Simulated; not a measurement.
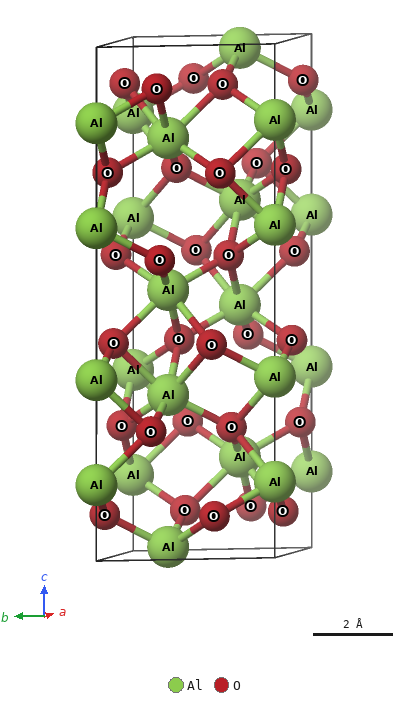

**Figure 1.** The structure (ball-and-stick view of the cell 3 times as large as that of the calculation, set on its symmetry axes, seen at an oblique angle). Near neighbours in the crystal (not all of them lie inside the picture): Al has 6 O at 1.87 to 1.99 Å; O has 4 Al at 1.87 to 1.99 Å.

Run report: Al2O3, single-point calculation

Al2O3 (10 atoms in the cell), computed with DFT, PBE, plane waves, PAW, no spin polarisation.

The structure derives from a Materials Project entry.

## Input
```yaml
crystal:
  lattice:
    - [2.4042988054, 1.3881225625, 4.3749117449]
    - [-2.4042988054, 1.3881225625, 4.3749117449]
    - [0.0, -2.776245125, 4.3749117449]
  atoms:
    - { symbol: Al, position: [0.1478748935, 0.1478748935, 0.1478748935] }
    - { symbol: Al, position: [0.3521251065, 0.3521251065, 0.3521251065] }
    - { symbol: Al, position: [0.6478748935, 0.6478748935, 0.6478748935] }
    - { symbol: Al, position: [0.8521251065, 0.8521251065, 0.8521251065] }
    - { symbol: O, position: [0.9438371958, 0.5561628042, 0.25] }
    - { symbol: O, position: [0.4438371958, 0.75, 0.0561628042] }
    - { symbol: O, position: [0.5561628042, 0.25, 0.9438371958] }
    - { symbol: O, position: [0.25, 0.9438371958, 0.5561628042] }
    - { symbol: O, position: [0.75, 0.0561628042, 0.4438371958] }
    - { symbol: O, position: [0.0561628042, 0.4438371958, 0.75] }
basis:
  ecutwfc: 420
kpoints:
  mp_grid: { grid: [6, 6, 6] }
hamiltonian:
  xc: pbe
scf:
  occupations: { method: tetrahedron_uncorrected }
  mixing: { algorithm: msr1, beta: 0.05, ndim: 16 }
output:
  forces: true
  eigenvalues: true
  stress: true
```

Hardware: 8 threads of Intel Xeon, 189 GiB of memory available, shared host.

Command:
```bash
dft run input.yaml --threads 8 --pin off --max-ram 14336MiB --backend cpu --events-out ev --progress --plain --runs-dir out
```

## Output
```
Engine: dft, x86_64-unknown-linux-gnu
Pseudopotentials: kind: paw
Pseudopotential: Al, paw, valence charge 3, recommended cutoff 420 eV (normal), Al.paw
Pseudopotential: O, paw, valence charge 6, recommended cutoff 420 eV (normal), O.paw
Functional definition: PBE
  parameter kappa = 0.804
  parameter beta = 0.06672455060314922
  exchange = pbe_x(kappa = kappa, mu = beta*pi^2/3)
  correlation = pbe_c(beta = beta)
Crystal: 10 atoms, lattice volume = 87.607 Å³
Basis set: ecut = 420 eV, 1707 PW (Γ), exchange–correlation on 72×72×72 points (8 copies of the dense FFT grid, shifted against one another)
Bands: 34, of which v1, the nominal top of the filled ones, is band 24 counted from 1 (23 counted from 0)
Symmetry: 12 space group operations
Space group: R-3c (ITA 167), of the structure as read, at distance tolerance 4.4e-5 Å
k-points: 32 of 216
Non-local potential: Al, projectors of the file, l = 0: 2, l = 1: 2, l = 2: 1
Non-local potential: O, projectors of the file, l = 0: 2, l = 1: 2, l = 2: 1
PAW form: soft (Blöchl's): semilocal exchange-correlation on the pseudo side does not see the compensation charge
PAW one-centre angular grid: Al, 110 points (default); XC on 64 Gauss nodes
PAW one-centre angular grid: O, 110 points (default); XC on 64 Gauss nodes
Initial density: superposition of atomic densities (neutral atoms: chi_scale 0, normalization atom), corrected by the library's trained network
Initial wavefunctions: pseudopotential atomic-orbital guess
Functional: x = pbe(κ = 0.804, μ = 0.2195149727645171), c = pbe(β = 0.06672455060314922)
SCF iter   1: F=—  HF=-5569.606692 eV  |F-HF|=—  |Δ(HF+E_count)|=         —  Δρ=1.67e-3  dr2=1.28e-3  ethr=1.77e-3  ⟨swp⟩=7.5  Hψ=5711  notcnv=0  defer=6
preconditioner: auto → none  [insulator: Δε(μ)=5.843 eV  Ē_g=17.227 eV  n_scr=20 (ndim 16)  ℏωp=27.5 eV  f_vac=0.000  ε∞_Penn≈3.5]
SCF iter   2: F=—  HF=-5569.607097 eV  |F-HF|=—  |Δ(HF+E_count)|=   4.04e-4  Δρ=1.61e-3  dr2=1.12e-3  ethr=2.66e-6  ⟨swp⟩=2.9  Hψ=2400  notcnv=0  defer=124
SCF iter   3: F=—  HF=-5569.608814 eV  |F-HF|=—  |Δ(HF+E_count)|=   1.72e-3  Δρ=9.51e-4  dr2=4.16e-4  ethr=2.33e-6  ⟨swp⟩=3.0  Hψ=2061  notcnv=0  defer=125
SCF iter   4: F=—  HF=-5569.608734 eV  |F-HF|=—  |Δ(HF+E_count)|=   7.93e-5  Δρ=5.01e-4  dr2=8.87e-5  ethr=8.67e-7  ⟨swp⟩=3.0  Hψ=1787  notcnv=0  defer=127
SCF iter   5: F=—  HF=-5569.608870 eV  |F-HF|=—  |Δ(HF+E_count)|=   1.36e-4  Δρ=1.97e-4  dr2=1.50e-5  ethr=1.85e-7  ⟨swp⟩=3.0  Hψ=1817  notcnv=0  defer=129
SCF iter   6: F=—  HF=-5569.608872 eV  |F-HF|=—  |Δ(HF+E_count)|=   1.39e-6  Δρ=7.19e-5  dr2=1.90e-6  ethr=3.13e-8  ⟨swp⟩=2.8  Hψ=1706  notcnv=0  defer=129
SCF iter   7: F=-5569.608871 eV  HF=-5569.608871 eV  |F-HF|=9.31e-9  |Δ(HF+E_count)|=   4.64e-7  Δρ=6.95e-6  dr2=2.06e-8  ethr=2.08e-10  ⟨swp⟩=6.3  Hψ=5317  notcnv=0
SCF 1 converged in 7 iterations: F = -5569.608871 eV  dr2 = 2.06e-8
  greatest PAW one-centre occupation: 0.858 electrons in one spin orbital (limit 2), on the O atom at site 9 (counted from 0), in its partial waves of l = 0
```

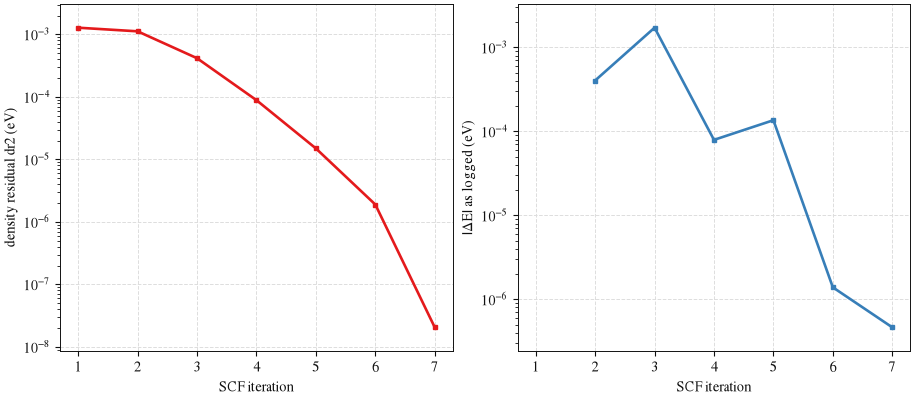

**Figure 2.** Convergence of the self-consistent field: density residual dr2 and size of the energy change against the SCF iteration. The residual falls at every step.

```
SCF converged after 7 iterations
Free energy (F): -5569.608871 eV
Harris-Foulkes:  -5569.608871 eV  (|F-HF|=9.31e-9)
Internal energy: -5569.608871 eV  (E = F + TS)
E sigma→0 (E₀):  -5569.608871 eV
Fermi energy:    7.358166 eV
--- Per-component energies (eV) ---
  E_band       = 52.924373
  E_kinetic    = 1178.338771
  E_local      = -2008.532750  (includes V_loc(G=0)·N_el)
  E_nonlocal   = 323.390970
  E_hartree    = 743.839844
  E_xc         = -612.292609
  E_vxc        = -695.390507  (∫ρ·V_xc dr)
  E_paw        = -2820.980388  (= ΣΔE_a)
  E_vpaw       = -232.572400  (= ΣTr[D̂ρ^β])
  E_aug_tail   = 0.015143  (compensation charges beyond the density's cutoff)
  E_ewald      = -2373.387852
  E_smearing   = -0.000000  (= −TS)
  E_closure    = -0.000000  (closes the sum)
  Σ components = -5569.608871   (vs F -5569.608871, Δ=0.00e0)
--- Forces (eV/Å), atoms counted from 1 ---
  atom   1  Al    -0.00000000    -0.00000000    -0.00416821
  atom   2  Al    -0.00000000     0.00000000     0.00416821
  atom   3  Al     0.00000000    -0.00000000    -0.00416821
  atom   4  Al     0.00000000     0.00000000     0.00416821
  atom   5  O     -0.00206003    -0.00000000     0.00000000
  atom   6  O     -0.00103002    -0.00178404    -0.00000000
  atom   7  O      0.00103002     0.00178404     0.00000000
  atom   8  O      0.00103002    -0.00178404    -0.00000000
  atom   9  O     -0.00103002     0.00178404     0.00000000
  atom  10  O      0.00206003     0.00000000     0.00000000
  max |Σ_I F_I| component: 1.30e-17 eV/Å
--- Stress (GPa, compression-positive) ---
        0.015659      -0.000000       0.000000
       -0.000000       0.015659      -0.000000
        0.000000      -0.000000      -0.008873
  P = ⅓ Tr σ = 0.0075 GPa (0.075 kbar)
--- Band table (eV; the first three rows and the last of 32) ---
  k-point 0: bands = ["-11.6328", "-9.4213", "-9.1591", "-9.1591", "-8.8576", "-8.8576", "0.6267", "1.5883", "1.9868", "1.9868", "3.0744", "3.2038", "3.2038", "4.1855", "4.4734", "5.9876", "5.9876", "6.1262", "6.1262", "6.8991", "6.8991", "7.3286", "7.3286", "7.3582", "13.2098", "16.2826", "17.7506", "18.6435", "18.6435", "18.7974", "19.5274", "19.5274", "19.6203", "20.5189"]
  k-point 1: bands = ["-11.4957", "-9.4903", "-9.2347", "-9.1848", "-8.9219", "-8.8675", "0.7751", "1.3611", "1.8040", "2.5518", "2.5805", "3.1417", "4.0392", "4.7121", "4.7531", "5.5178", "5.8847", "6.0212", "6.1885", "6.5210", "6.7153", "7.0333", "7.2922", "7.3158", "13.8453", "16.7762", "17.3542", "18.3195", "18.3413", "18.6517", "19.6315", "19.7577", "20.0614", "20.0742"]
  k-point 2: bands = ["-11.1063", "-9.9228", "-9.2103", "-9.1832", "-9.0577", "-8.9283", "0.9629", "1.4105", "1.6310", "2.4465", "3.2054", "3.6548", "4.4097", "5.0374", "5.1487", "5.2534", "5.5720", "5.7028", "5.9660", "6.0419", "6.5573", "6.8431", "7.1533", "7.1908", "15.1620", "16.8819", "17.2574", "17.5572", "18.0601", "18.6034", "19.4274", "19.5905", "20.0532", "20.6176"]
  k-point 31: bands = ["-10.6809", "-10.6809", "-9.0260", "-9.0260", "-9.0260", "-9.0260", "1.9033", "1.9033", "3.0675", "3.0675", "3.0675", "3.0675", "3.3622", "3.3622", "5.1869", "5.1869", "5.4419", "5.4419", "5.4419", "5.4419", "7.0077", "7.0077", "7.0077", "7.0077", "15.7164", "15.7164", "18.2307", "18.2307", "19.4514", "19.4514", "19.8425", "19.8425", "19.8425", "19.8425"]
```

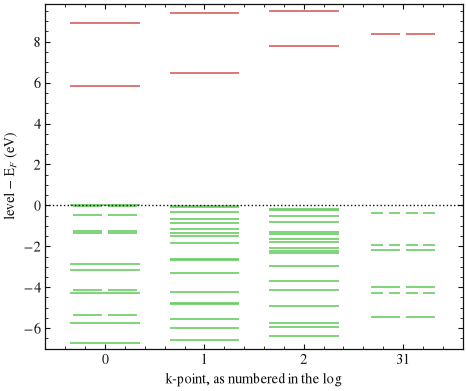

**Figure 3.** Kohn–Sham levels near the Fermi level (dotted) at the few k-points that the log prints; levels within 0.02 eV of each other stand side by side. Among these points the highest filled and lowest empty levels are 5.85 eV apart, which is the gap on the mesh.

## Key numbers

| quantity | value |
| --- | --- |
| outcome | converged |
| space group (tolerance 0.01 Å) | R-3c (167) |
| electrons treated | 48 |
| free energy | −5569.6089 eV |
| Fermi energy | 7.358 eV |
| gap on the k-point mesh | 5.85 eV |
| pressure | 0.01 GPa |
| largest force (length of the vector) | 0.004 eV/Å |
| wall time | 3.5 s (CPU time 6.7 s) |
| peak memory | 0.51 GiB |

## Notes

Settings chosen away from the usual ones: scf.occupations.width removed; scf.occupations.method set to tetrahedron_uncorrected (from gaussian); scf.mixing.algorithm set to msr1; scf.mixing.beta set to 0.05; scf.mixing.ndim set to 16.
